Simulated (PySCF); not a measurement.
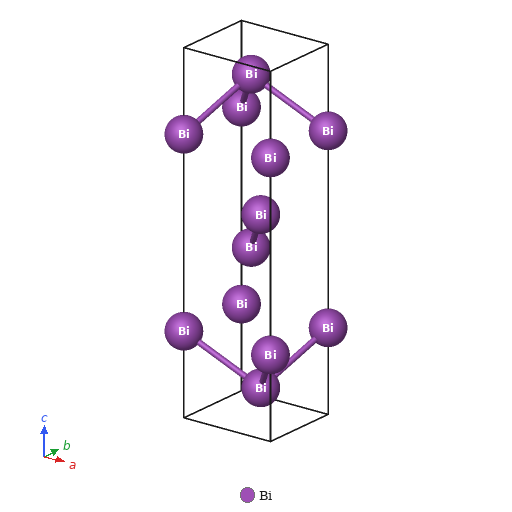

System: Bi, space group R-3m (No. 166). The picture shows the conventional cell.

The given structure:
```cif
data_structure
_symmetry_space_group_name_H-M 'P 1'
_symmetry_Int_Tables_number 1
_cell_length_a 4.7290
_cell_length_b 4.7290
_cell_length_c 4.7290
_cell_angle_alpha 57.304
_cell_angle_beta 57.304
_cell_angle_gamma 57.304
_cell_volume 70.14
loop_
_atom_site_label
_atom_site_type_symbol
_atom_site_fract_x
_atom_site_fract_y
_atom_site_fract_z
_atom_site_occupancy
Bi1 Bi 0.76600 0.76600 0.76600 1
Bi2 Bi 0.23400 0.23400 0.23400 1
```

How it was computed, with PySCF 2.14.0: periodic DFT in Gaussian orbitals, no spin polarisation; energies at scaled volumes of the given cell, shape and fractions fixed, counted from the fit's minimum, third-order Birch-Murnaghan fit. Level: PBE.

- k mesh: 7×7×7
- occupations: Fermi–Dirac
- smearing width: 0.05 eV
- potentials: DZVP MOLOPT SR/GTH PBE
- density cutoff: 50 Ha
- program settings: basis Bi DZVP-MOLOPT-SR-GTH-q5

Describe the result: the energy against volume. The volume takes the values 32.97, 33.67, 34.37, 35.07, 35.77, 36.47, 37.17 Å³/atom.

A third-order Birch–Murnaghan fit gives V0 = 36.84 Å³/atom, B0 = 43.1 GPa and B′ = 4.7. The energy falls from 67.62 meV/atom at volume 32.97 Å³/atom to 0.40 meV/atom at 37.17 Å³/atom.

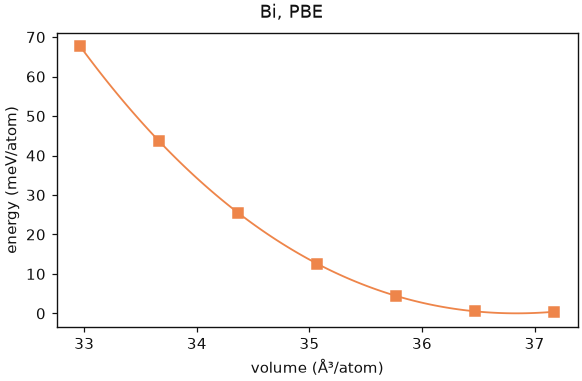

Caveats: spin-orbit coupling left out, heavy elements; shape and atomic fractions are frozen while scaling, which makes layered, chain and framework solids too stiff.

The PySCF run behind this (2 atoms in its input) took 25 min of wall time on 2 threads of Intel Xeon at 2.5 GHz (Skylake/Cascade Lake). The host was shared with other jobs.
